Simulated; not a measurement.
Single-point calculation, with input and output: CH5AlMg

The run: single-point calculation of CH5AlMg. Method and program: RKS PBE-D4/def2-TZVPP.

The geometry comes from this level: PBE0-D4/def2-TZVP.

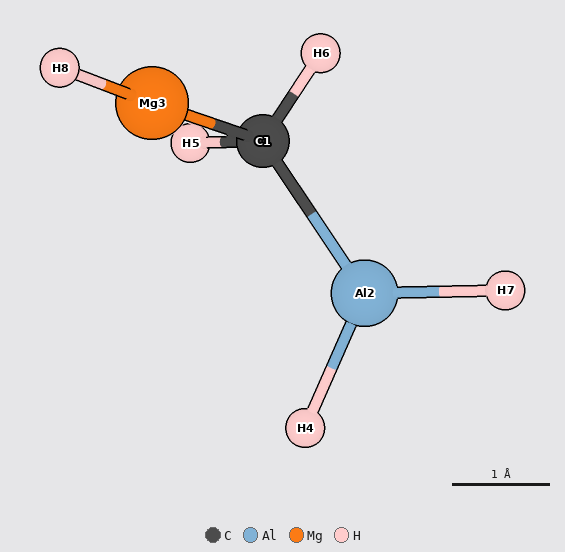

Fig. 1: The structure as given in the input (ball-and-stick view, seen at a tilt; atoms are numbered from 1 in the order of the input). Sticks mark near contacts.

Input file
```yaml
crystal:
  periodic: [false, false, false]
  atoms:
    - {symbol: C, position_ang: [-0.429546, -0.139642, -0.148471]}
    - {symbol: Al, position_ang: [1.114895, 0.143173, -1.228412]}
    - {symbol: Mg, position_ang: [-0.171535, -1.386807, 1.504519]}
    - {symbol: H, position_ang: [1.474941, -0.870086, -2.405626]}
    - {symbol: H, position_ang: [-1.246272, -0.634339, -0.690495]}
    - {symbol: H, position_ang: [-0.808522, 0.783979, 0.308359]}
    - {symbol: H, position_ang: [2.143713, 1.310520, -0.880783]}
    - {symbol: H, position_ang: [-0.013914, -2.398666, 2.866054]}
basis:
  gaussian: {orbitals: def2-TZVPP}
hamiltonian: {xc: pbe, dispersion: d4}
```

Hardware: 2 threads of Arm Neoverse V1, 23 GiB of memory available, shared host.

Launched with:
```bash
dft run in.yaml --threads 2 --pin off --events-out ev --progress --plain --max-ram 4352MiB
```

Log
```
Functional definition: PBE
  name "PBE"
  cite "Perdew, Burke & Ernzerhof, Phys. Rev. Lett. 77, 3865 (1996) doi:10.1103/PhysRevLett.77.3865"
  parent pbe
  parameter kappa = 0.804
  parameter beta = 0.06672455060314922
  exchange = pbe_x(kappa = kappa, mu = beta*pi^2/3)
  correlation = pbe_c(beta = beta)
1032 factors; their error is unknown
mean field evaluation 1: about -13136.2975 eV, gradient 7.5e1 eV
mean field evaluation 2: about -13092.0754 eV, gradient 1.1e2 eV
mean field evaluation 4: about -13150.2642 eV, gradient 9.1e0 eV
mean field evaluation 8: about -13150.6372 eV, gradient 2.0e-1 eV
mean field evaluation 16: about -13150.6237 eV, gradient 1.5e-4 eV
mean field -13150.62365779 eV, -483.2765056108 hartree, gradient 2.0e-5 eV, S^2 0.000000; 0 other end points of the search recorded, 0 dependent functions left out
reference -13150.62371763 eV, -483.2765078099 hartree; 18, 18 occupied and 157, 157 virtual orbitals, 1032 factors
Total energy: -13150.75476458 eV, -483.2813236965 hartree
```

Results in brief

```tsv
quantity	value
outcome	converged
total energy	−13150.7548 eV
mean-field energy	−13150.6237 eV
dispersion energy	−0.1310 eV
SCF solution under orbital rotations	stable
wall time	2.1 s (CPU time 3.9 s)
peak memory	0.19 GiB
```
